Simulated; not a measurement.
# GaCuSe2: optical spectrum from first principles

Aim: the dielectric function of GaCuSe2, and the optical constants that follow from it.

Program: an electronic-structure code. Level of theory: DFT, PBE, plane-wave PAW, default files, scalar-relativistic, independent-particle optical response without local fields. Results are calculated unless marked as measured.

Experimental background.

“Growth and anisotropy of transport properties of CuGaSe2 single crystals” (2018, pmc:6251020) reports for CuGaSe2, tetragonal chalcopyrite, by temperature-dependent electrical conductivity (n-type Bridgman-grown single crystal): band gap (thermal gap from intrinsic conductivity perpendicular to c, 380-530 K) 1.72 eV [thermal activation gap from slope of log conductivity over 380-530 K, not an optical gap …].

**1. Starting point**

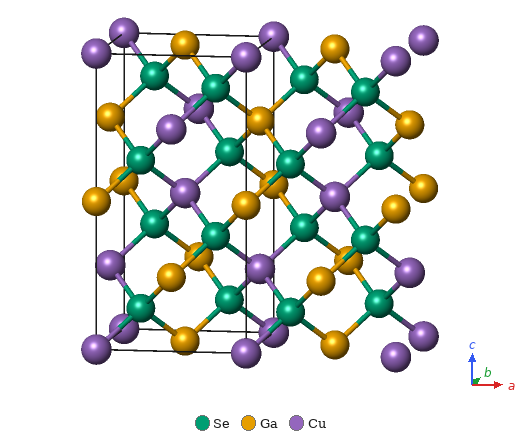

The cell as given, slightly off an axis (selenium teal, gallium orange, copper purple). 2×1×1 cells are drawn. This picture shows the conventional cell, with its axes. Bonds to atoms that aren't drawn are left out. Some periodic images of atoms are drawn too.

**2. Ground state and bands**

The self-consistent density comes first; it also tells whether there is a gap, which decides the occupations and the need for a Drude term.

This step: DFT, PBE, plane-wave PAW, default files, scalar-relativistic, ground state.

File input.yaml:

```yaml
crystal:
  lattice:
    - [-2.80955, 2.80955, 5.513]
    - [2.80955, -2.80955, 5.513]
    - [2.80955, 2.80955, -5.513]
  atoms:
    - { symbol: Se, position: [0.12562, 0.625, 0.00062] }
    - { symbol: Se, position: [0.875, 0.87438, 0.49938] }
    - { symbol: Se, position: [0.62438, 0.125, 0.99938] }
    - { symbol: Se, position: [0.375, 0.37562, 0.50062] }
    - { symbol: Ga, position: [0.25, 0.75, 0.5] }
    - { symbol: Ga, position: [0.5, 0.5, 0.0] }
    - { symbol: Cu, position: [0.75, 0.25, 0.5] }
    - { symbol: Cu, position: [0.0, 0.0, 0.0] }
kpoints:
  mp_grid: { grid: [6, 6, 6] }
  band_path:
    path:
      - [[0.0, 0.0, 0.0], [0.0, 0.0, 0.5], [-0.12985765, 0.12985765, 0.5], [-0.31492883, 0.31492883, 0.31492883], [0.0, 0.0, 0.0], [0.5, 0.5, -0.5], [0.31492883, 0.68507117, -0.31492883], [0.0, 0.5, 0.0], [0.25, 0.25, 0.25], [0.5, 0.5, -0.12985765], [0.5, 0.5, -0.5]]
      - [[0.0, 0.0, 0.5], [0.25, 0.25, 0.25]]
    npoints: 5
scf:
  occupations: { method: fermi_dirac, width: 0.05 }
  n_extra_bands: 12
hamiltonian:
  xc: pbe
  pseudopotentials: { kind: paw }
output:
  forces: true
  stress: true
  populations: true
  write_bands: true
  write_density: true
  write_potential: true
  elf: true
  volumetric_format: npy
```

Run with:

```bash
> dft run input.yaml --threads 4 --pin off --max-ram 8192MiB --backend cpu --events-out ev --progress --plain --runs-dir out
```

Numbers of over 12 decimals in the logs are rounded to 6 here.

Output:

```text
scf.n_extra_bands = 12 over 64 filled bands (N_el = 128.0): the run solves 76 bands
Engine: dft, x86_64-unknown-linux-gnu
Pseudopotentials: kind: paw
Pseudopotential: Se, paw, valence charge 16, recommended cutoff 420 eV (normal), Se.paw
Pseudopotential: Ga, paw, valence charge 13, recommended cutoff 420 eV (normal), Ga.paw
Pseudopotential: Cu, paw, valence charge 19, recommended cutoff 420 eV (normal), Cu.paw
Functional definition: PBE
  parameter kappa = 0.804
  parameter beta = 0.066725
  exchange = pbe_x(kappa = kappa, mu = beta*pi^2/3)
  correlation = pbe_c(beta = beta)
Crystal: 8 atoms, lattice volume = 174.069 Å³
Basis set: ecut = 420 eV, 3451 PW (Γ), exchange–correlation on 96×96×96 points (8 copies of the dense FFT grid, shifted against one another)
Bands: 76, of which v1, the nominal top of the filled ones, is band 64 counted from 1 (63 counted from 0)
Symmetry: 8 space group operations
Space group: I-42d (ITA 122), of the structure as read, at distance tolerance 5.6e-5 Å
k-points: 30 of 216 (time reversal used)
Non-local potential: Se, projectors of the file, l = 0: 2, l = 1: 2, l = 2: 3, l = 3: 1
Non-local potential: Ga, projectors of the file, l = 0: 2, l = 1: 2, l = 2: 3, l = 3: 1
Non-local potential: Cu, projectors of the file, l = 0: 3, l = 1: 2, l = 2: 3, l = 3: 1
PAW form: soft (Blöchl's): semilocal exchange-correlation on the pseudo side does not see the compensation charge
PAW one-centre angular grid: Se, 590 points (default); XC on 64 Gauss nodes
PAW one-centre angular grid: Ga, 590 points (default); XC on 64 Gauss nodes
PAW one-centre angular grid: Cu, 590 points (default); XC on 64 Gauss nodes
Initial density: superposition of atomic densities (neutral atoms: chi_scale 0, normalization atom), corrected by the library's trained network
Initial wavefunctions: pseudopotential atomic-orbital guess
Functional: x = pbe(κ = 0.804, μ = 0.219515), c = pbe(β = 0.066725)
SCF iter   1: F=—  HF=-42696.438477 eV  |F-HF|=—  |Δ(HF+E_count)|=         —  Δρ=7.14e-4  dr2=1.02e-3  ethr=1.77e-3  ⟨swp⟩=5.9  Hψ=7898  notcnv=0  defer=10
preconditioner: auto → Resta (q_TF=auto, 2.592 Å⁻¹)  ε∞=4.9  [insulator: Δε(μ)=0.228 eV  Ē_g=12.033 eV  σ=0.050 eV  W_gap=0.80  n_scr=60 (ndim 8)  ℏωp=23.9 eV  f_vac=0.126  D(μ)=0.04/eV (n_scr^D=0)  ε∞_Penn≈4.9]
SCF iter   2: F=—  HF=-42696.439375 eV  |F-HF|=—  |Δ(HF+E_count)|=   8.98e-4  Δρ=4.42e-4  dr2=2.77e-4  ethr=7.93e-7  ⟨swp⟩=3.0  Hψ=4934  notcnv=0  defer=32
SCF iter   3: F=—  HF=-42696.439431 eV  |F-HF|=—  |Δ(HF+E_count)|=   5.60e-5  Δρ=4.36e-4  dr2=2.23e-4  ethr=2.17e-7  ⟨swp⟩=2.0  Hψ=3987  notcnv=0  defer=32
SCF iter   4: F=—  HF=-42696.439418 eV  |F-HF|=—  |Δ(HF+E_count)|=   1.34e-5  Δρ=1.54e-4  dr2=2.65e-5  ethr=1.74e-7  ⟨swp⟩=2.0  Hψ=3977  notcnv=0  defer=32
SCF iter   5: F=—  HF=-42696.439342 eV  |F-HF|=—  |Δ(HF+E_count)|=   7.60e-5  Δρ=4.11e-5  dr2=2.24e-6  ethr=2.07e-8  ⟨swp⟩=2.0  Hψ=3197  notcnv=0  defer=32
SCF iter   6: F=—  HF=-42696.439344 eV  |F-HF|=—  |Δ(HF+E_count)|=   2.17e-6  Δρ=1.59e-5  dr2=4.54e-7  ethr=1.75e-9  ⟨swp⟩=2.0  Hψ=2890  notcnv=0  defer=32
SCF iter   7: F=-42696.439344 eV  HF=-42696.439344 eV  |F-HF|=3.11e-8  |Δ(HF+E_count)|=   6.80e-7  Δρ=5.05e-6  dr2=5.99e-8  ethr=7.81e-11  ⟨swp⟩=12.5  Hψ=18986  notcnv=0
SCF 1 converged in 7 iterations: F = -42696.439344 eV  dr2 = 5.99e-8
  Residual-converged pass: ⟨swp⟩=1.0  Hψ=2400  notcnv=0  max |occ|·‖R‖ = 7.1e-9 eV (tolerance 1.0e-8 eV)  dr2=5.99e-8  dr2_onsite=2.43e-8  max |Δocc| = 1.6e-11
  greatest PAW one-centre occupation: 1.000 electrons in one spin orbital (limit 2), on the Cu atom at site 7 (counted from 0), in its partial waves of l = 0
NSCF: frozen V_eff on 57 k-points
SCF converged after 7 iterations
Free energy (F): -42696.439344 eV
Harris-Foulkes:  -42696.439344 eV  (|F-HF|=3.11e-8)
Internal energy: -42696.438862 eV  (E = F + TS)
E sigma→0 (E₀):  -42696.439103 eV
Entropy (-TS):   -0.000482 eV (-0.060 meV/atom)
Fermi energy:    8.962148 eV
--- Per-component energies (eV) ---
  E_band       = -2617.522998
  E_kinetic    = 1307.970580
  E_local      = -24900.959085  (includes V_loc(G=0)·N_el)
  E_nonlocal   = -732.609579
  E_hartree    = 11664.579996
  E_xc         = -732.077437
  E_vxc        = -737.275946  (∫ρ·V_xc dr)
  E_paw        = -14967.236130  (= ΣΔE_a)
  E_vpaw       = -883.792318  (= ΣTr[D̂ρ^β])
  E_aug_tail   = -0.002024  (compensation charges beyond the density's cutoff)
  E_ewald      = -14336.105182
  E_smearing   = -0.000482  (= −TS)
  E_closure    = -0.000000  (closes the sum)
  Σ components = -42696.439344   (vs F -42696.439344, Δ=0.00e0)
--- Forces (eV/Å), atoms counted from 1 ---
  atom   1  Se    -0.00000000    -0.39107129    -0.00000000
  atom   2  Se     0.39107129     0.00000000     0.00000000
  atom   3  Se    -0.00000000     0.39107129     0.00000000
  atom   4  Se    -0.39107129     0.00000000     0.00000000
  atom   5  Ga     0.00000000    -0.00000000     0.00000000
  atom   6  Ga     0.00000000     0.00000000     0.00000000
  atom   7  Cu     0.00000000    -0.00000000     0.00000000
  atom   8  Cu     0.00000000     0.00000000     0.00000000
  max |Σ_I F_I| component: 3.09e-18 eV/Å
--- Stress (GPa, compression-positive) ---
        2.784637       0.000000       0.000000
       -0.000000       2.784637       0.000000
        0.000000       0.000000       2.960758
  P = ⅓ Tr σ = 2.8433 GPa (28.433 kbar)
--- Band table (eV; the first three rows and the last of 30) ---
  k-point 0: bands = [... 60 lower, 7.2938, 8.6971, 8.6971, 8.8249, 9.0599, 10.7332, 11.1008, 12.8157, ... 8 higher]
  k-point 1: bands = [... 60 lower, 7.4099, 7.7193, 8.4645, 8.6250, 10.1729, 11.0115, 11.8963, 12.5431, ... 8 higher]
  k-point 2: bands = [... 60 lower, 7.6069, 7.6574, 8.1409, 8.4490, 10.5717, 10.8088, 11.9428, 12.2912, ... 8 higher]
  k-point 29: bands = [... 60 lower, 7.5975, 7.5975, 7.9147, 7.9147, 10.7032, 10.7032, 10.7886, 10.7886, ... 8 higher]
--- Löwdin populations: 8 sites ---
  site symbol       q [e]
     0     Se     16.2572
     1     Se     16.2572
     2     Se     16.2572
     3     Se     16.2572
     4     Ga     12.8176
     5     Ga     12.8176
     6     Cu     18.4381
     7     Cu     18.4381
  spilling = 0.003594 (of n_electrons = 128.000000)
```

Elapsed: 14 s, on 4 threads of Intel Xeon Platinum 8488C (Sapphire Rapids), shared host; peak memory 1.1 GiB; 51 s of CPU time.

Numbers from this step:

```
free energy                  : -42696.4393 eV
Fermi energy                 : 8.962 eV
gap by band count            : 0.2351 eV
electrons                    : 128
symmetry operations          : 8
pressure                     : 2.843 GPa
volume                       : 174.1 Å³
gap on the path              : 0.2351 eV
least direct gap on the path : 0.2351 eV
```

There is a gap, 0.24 eV on the path, so no carriers' term is needed. The cell is left with a pressure of 2.8 GPa and forces up to 0.39 eV/Å, as it stands unrelaxed at this level.

Electronic bands along the path, in eV, zero at the Fermi level; v1 is the highest filled band, c1 the lowest empty one:

```csv
point,v4,v3,v2,v1,c1,c2,c3,c4
Γ,-1.67,-0.27,-0.27,-0.14,0.10,1.77,2.14,3.85
X,-0.96,-0.96,-0.64,-0.64,1.05,1.05,3.19,3.19
Y,-0.99,-0.99,-0.83,-0.83,1.33,1.33,3.71,3.71
S,-1.55,-1.33,-0.88,-0.69,1.84,2.28,2.38,3.32
Γ,-1.67,-0.27,-0.27,-0.14,0.10,1.77,2.14,3.85
Z,-1.36,-1.36,-1.05,-1.05,1.74,1.74,1.83,1.83
S1,-1.55,-1.33,-0.88,-0.69,1.84,2.28,2.38,3.32
N,-1.48,-1.36,-1.24,-0.69,2.06,2.45,3.10,4.00
P,-0.99,-0.99,-0.81,-0.81,1.50,1.50,2.91,2.91
Y1,-0.99,-0.99,-0.83,-0.83,1.33,1.33,3.71,3.71
Z,-1.36,-1.36,-1.05,-1.05,1.74,1.74,1.83,1.83
jump to X,-0.96,-0.96,-0.64,-0.64,1.05,1.05,3.19,3.19
P,-0.99,-0.99,-0.81,-0.81,1.50,1.50,2.91,2.91
```

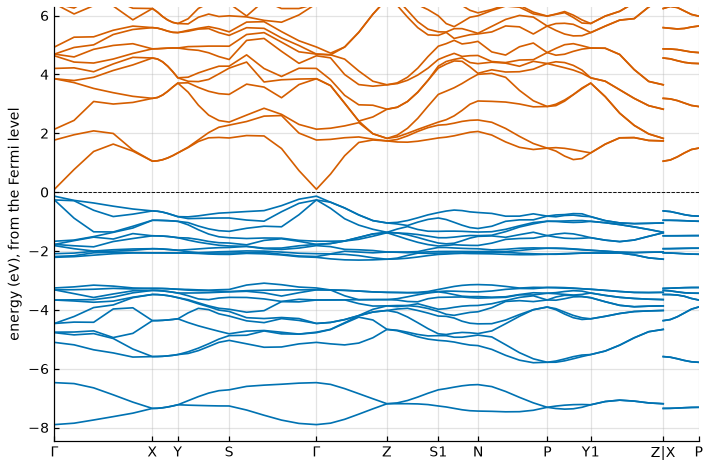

Electronic bands along the path; lines of filled and empty bands in two colours.

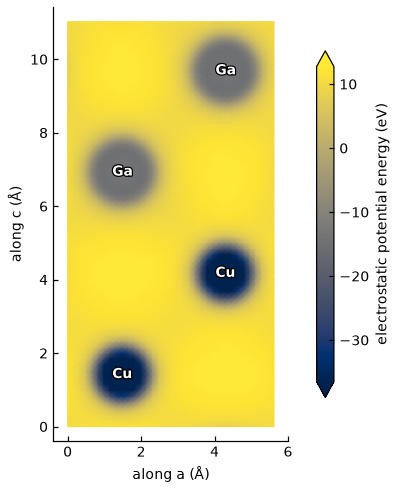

Electrostatic potential energy in the ac plane of the conventional cell at fractional y = 0.000, with atoms of Ga and Cu within 0.2 Å of it. With pseudopotentials it is smooth inside the atoms' cores, unlike the true potential. The map starts off the cell's origin, so that atoms lie inside it.

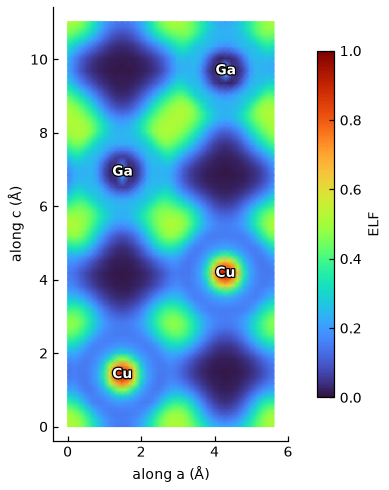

ELF in the ac plane of the conventional cell at fractional y = 0.000, with atoms of Ga and Cu within 0.2 Å of it. It is the smooth field of the valence electrons, not physical close to the nuclei. The map starts off the cell's origin, so that atoms lie inside it.

(Continued in part 2 of 2.)

[Logs are printed without paths, hosts, clocks, repeated set-up lines and the standing remarks that a program may print on its own settings, such as how far it seeks lower states.]

[Hosts, paths, dates, database ids (printed as entryN), source tags and the programs' standing remarks are cut or masked in the printed files.]
